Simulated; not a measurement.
## Geometry relaxation of HF

The run: geometry relaxation of HF. Method and program: RKS PBE0-D4/def2-TZVP.

Figures and captions count atoms from 1; the log counts them from 0 in places.

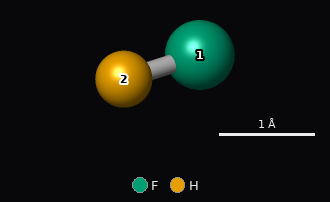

Figure 1. The structure as given in the input (ball-and-stick view, seen at a tilt; atoms are numbered from 1 in the order of the input). Bond lengths as drawn: F–H 0.94 Å.

### Input
```yaml
crystal:
  periodic: [false, false, false]
  atoms:
    - {symbol: F, position_ang: [-0.137115, -2.112950, 1.410543]}
    - {symbol: H, position_ang: [-0.119386, -1.238294, 1.064148]}
basis:
  gaussian: {orbitals: def2-TZVP}
hamiltonian: {xc: pbe0, dispersion: d4}
relax: {f_tol: 0.005, max_steps: 200}
```

Hardware: 8 threads of Arm Neoverse V2, 23 GiB of memory available, shared host.

Command:
```bash
dft run in.yaml --threads 8 --pin off --events-out ev --progress --plain --max-ram 19148MiB
```

### What the program printed
```
Functional definition: PBE0
  name "PBE0"
  cite "Adamo & Barone, J. Chem. Phys. 110, 6158 (1999) doi:10.1063/1.478522"
  cite "Perdew, Burke & Ernzerhof, Phys. Rev. Lett. 77, 3865 (1996) doi:10.1103/PhysRevLett.77.3865"
  parent pbe
  parameter a = 0.25
  parameter kappa = 0.804
  parameter beta = 0.06672455060314922
  exchange = (1 - a)*pbe_x(kappa = kappa, mu = beta*pi^2/3) + a*exact_x
  correlation = pbe_c(beta = beta)
200 factors; their error is unknown
mean field evaluation 1: about -2730.4066 eV, gradient 3.1e1 eV
mean field evaluation 2: about -2729.0685 eV, gradient 4.6e1 eV
mean field evaluation 4: about -2731.7765 eV, gradient 1.3e-1 eV
mean field evaluation 8: about -2731.7891 eV, gradient 1.1e-2 eV
mean field -2731.78912324 eV, -100.3913986058 hartree, gradient 6.8e-6 eV, S^2 0.000000; 0 other end points of the search recorded, 0 dependent functions left out
the calculation of the forces begins
reference -2731.78913198 eV, -100.3913989270 hartree; 5, 5 occupied and 32, 32 virtual orbitals, 200 factors
relax step   1: F+E_penalty+E_count = -2731.79064336 eV  Δ(F+E_penalty+E_count) = +0.000e0 eV  max|allowed force component| = 1.092e0 eV/Å  Δτ_max = 0.0000 Å  (21 SCF iters, accepted)
these checks for a lower state are left out or cut short: starts, cluster_reference, orbital_swaps, neighbouring_geometries, increment
200 factors; their error is unknown
mean field evaluation 16: about -2731.7884 eV, gradient 2.9e-3 eV
mean field -2731.80110086 eV, -100.3918387752 hartree, gradient 2.4e-5 eV, S^2 0.000000; 0 other end points of the search recorded, 0 dependent functions left out
the calculation of the forces begins
reference -2731.80110936 eV, -100.3918390877 hartree; 5, 5 occupied and 32, 32 virtual orbitals, 200 factors
relax step   2: F+E_penalty+E_count = -2731.80261561 eV  Δ(F+E_penalty+E_count) = -1.197e-2 eV  max|allowed force component| = 2.477e-1 eV/Å  Δτ_max = 0.0082 Å  (25 SCF iters, accepted)
these checks for a lower state are left out or cut short: starts, cluster_reference, orbital_swaps, neighbouring_geometries, increment
200 factors; their error is unknown
mean field -2731.80169820 eV, -100.3918607271 hartree, gradient 2.5e-5 eV, S^2 0.000000; 0 other end points of the search recorded, 0 dependent functions left out
the calculation of the forces begins
reference -2731.80170663 eV, -100.3918610370 hartree; 5, 5 occupied and 32, 32 virtual orbitals, 200 factors
relax step   3: F+E_penalty+E_count = -2731.80321141 eV  Δ(F+E_penalty+E_count) = -5.958e-4 eV  max|allowed force component| = 1.394e-2 eV/Å  Δτ_max = 0.0024 Å  (25 SCF iters, accepted)
these checks for a lower state are left out or cut short: starts, cluster_reference, orbital_swaps, neighbouring_geometries, increment
200 factors; their error is unknown
mean field evaluation 32: about -2731.7890 eV, gradient 2.0e-5 eV
mean field -2731.80169944 eV, -100.3918607727 hartree, gradient 2.5e-5 eV, S^2 0.000000; 0 other end points of the search recorded, 0 dependent functions left out
the calculation of the forces begins
reference -2731.80170788 eV, -100.3918610828 hartree; 5, 5 occupied and 32, 32 virtual orbitals, 200 factors
relax step   4: F+E_penalty+E_count = -2731.80321277 eV  Δ(F+E_penalty+E_count) = -1.363e-6 eV  max|allowed force component| = 7.146e-3 eV/Å  Δτ_max = 0.0002 Å  (25 SCF iters, accepted)
these checks for a lower state are left out or cut short: starts, cluster_reference, orbital_swaps, neighbouring_geometries, increment
200 factors; their error is unknown
mean field -2731.80169997 eV, -100.3918607921 hartree, gradient 2.5e-5 eV, S^2 0.000000; 0 other end points of the search recorded, 0 dependent functions left out
the calculation of the forces begins
reference -2731.80170840 eV, -100.3918611022 hartree; 5, 5 occupied and 32, 32 virtual orbitals, 200 factors
relax step   5: F+E_penalty+E_count = -2731.80321326 eV  Δ(F+E_penalty+E_count) = -4.871e-7 eV  max|allowed force component| = 2.992e-6 eV/Å  Δτ_max = 0.0001 Å  (25 SCF iters, accepted)
200 factors; their error is unknown
mean field evaluation 64: about -2731.8017 eV, gradient 1.7e-4 eV
```

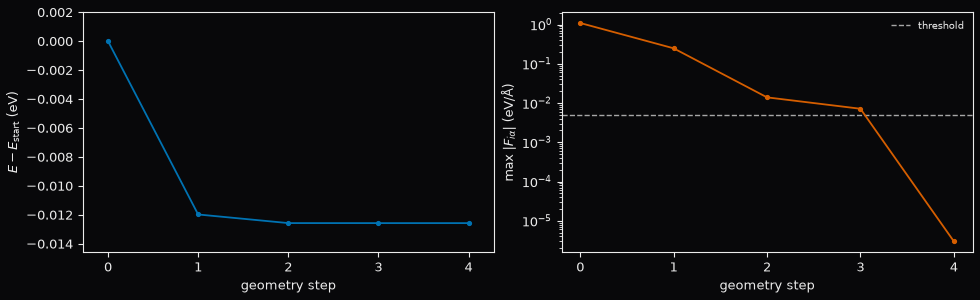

Figure 2. Progress of the relaxation, step by step (the first geometry is step 0 here and step 1 in the log). The largest moves after the best rigid fit, 0.010 Å, are those of F1 and H2. Largest moves by element: H 0.010 Å, F 0.010 Å. Distances before and after: F1–H2 0.941 → 0.920 Å. Over 4 geometry steps the energy falls by 0.013 eV. Largest force component: 1.1 eV/Å at the start, under 0.0001 eV/Å at the end. (Atoms are counted from 1 in the order of the input.)

```
mean field -2731.80169997 eV, -100.3918607921 hartree, gradient 2.5e-5 eV, S^2 0.000000; 1 other end points of the search recorded, 0 dependent functions left out
the calculation of the forces begins
reference -2731.80170840 eV, -100.3918611022 hartree; 5, 5 occupied and 32, 32 virtual orbitals, 200 factors
Total energy: -2731.80322170 eV, -100.3919167147 hartree
Atom 0 at    -0.136918    -2.103252     1.406702 Å, force     0.000000     0.000003    -0.000001 eV/Å
Atom 1 at    -0.119583    -1.247992     1.067989 Å, force    -0.000000    -0.000003     0.000001 eV/Å
Dipole moment:     0.007552     0.372597    -0.147562 e Å
```

### Trajectory as extended XYZ (Å, eV, eV/Å), 5 frames, from step=1 to step=5
```
2
Properties=species:S:1:pos:R:3:forces:R:3 step=1 energy=-2731.79064
F    -0.1371   -2.1130    1.4105    0.0221   1.0923  -0.4326
H    -0.1194   -1.2383    1.0641   -0.0221  -1.0923   0.4326
2
Properties=species:S:1:pos:R:3:forces:R:3 step=2 energy=-2731.80262
F    -0.1370   -2.1053    1.4075    0.0050   0.2477  -0.0981
H    -0.1195   -1.2459    1.0672   -0.0050  -0.2477   0.0981
2
Properties=species:S:1:pos:R:3:forces:R:3 step=3 energy=-2731.80321
F    -0.1369   -2.1031    1.4067   -0.0003  -0.0139   0.0055
H    -0.1196   -1.2481    1.0680    0.0003   0.0139  -0.0055
2
Properties=species:S:1:pos:R:3:forces:R:3 step=4 energy=-2731.80321
F    -0.1369   -2.1033    1.4067    0.0001   0.0071  -0.0028
H    -0.1196   -1.2479    1.0680   -0.0001  -0.0071   0.0028
2
Properties=species:S:1:pos:R:3:forces:R:3 step=5 energy=-2731.80321
F    -0.1369   -2.1033    1.4067    0.0000   0.0000   0.0000
H    -0.1196   -1.2480    1.0680    0.0000   0.0000   0.0000
```

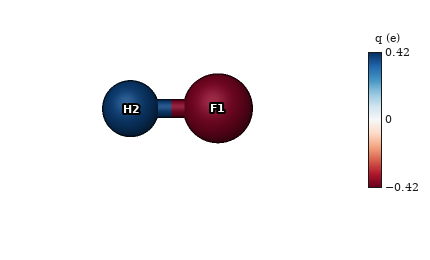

Figure 3. Mulliken charges, as the colour of each atom (ball-and-stick view, seen on its broad side; atoms are numbered from 1 in the order of the input). By element: F −0.40 and H +0.40 e.

### Key numbers

| quantity | value |
| --- | --- |
| outcome | converged |
| total energy | −2731.8032 eV |
| mean-field energy | −2731.8017 eV |
| dispersion energy | −0.0015 eV |
| SCF solution under orbital rotations | stable |
| largest force (length of the vector) at the end | under 0.001 eV/Å |
| dipole moment | 1.93 D |
| peak memory | 0.57 GiB |

Cost: the PBE0-D4/def2-TZVP relaxation behind this (2 atoms in its input) needed 0.4 s (wall time) on 8 threads of Arm Neoverse V2. The machine was shared, and the program was a development build.
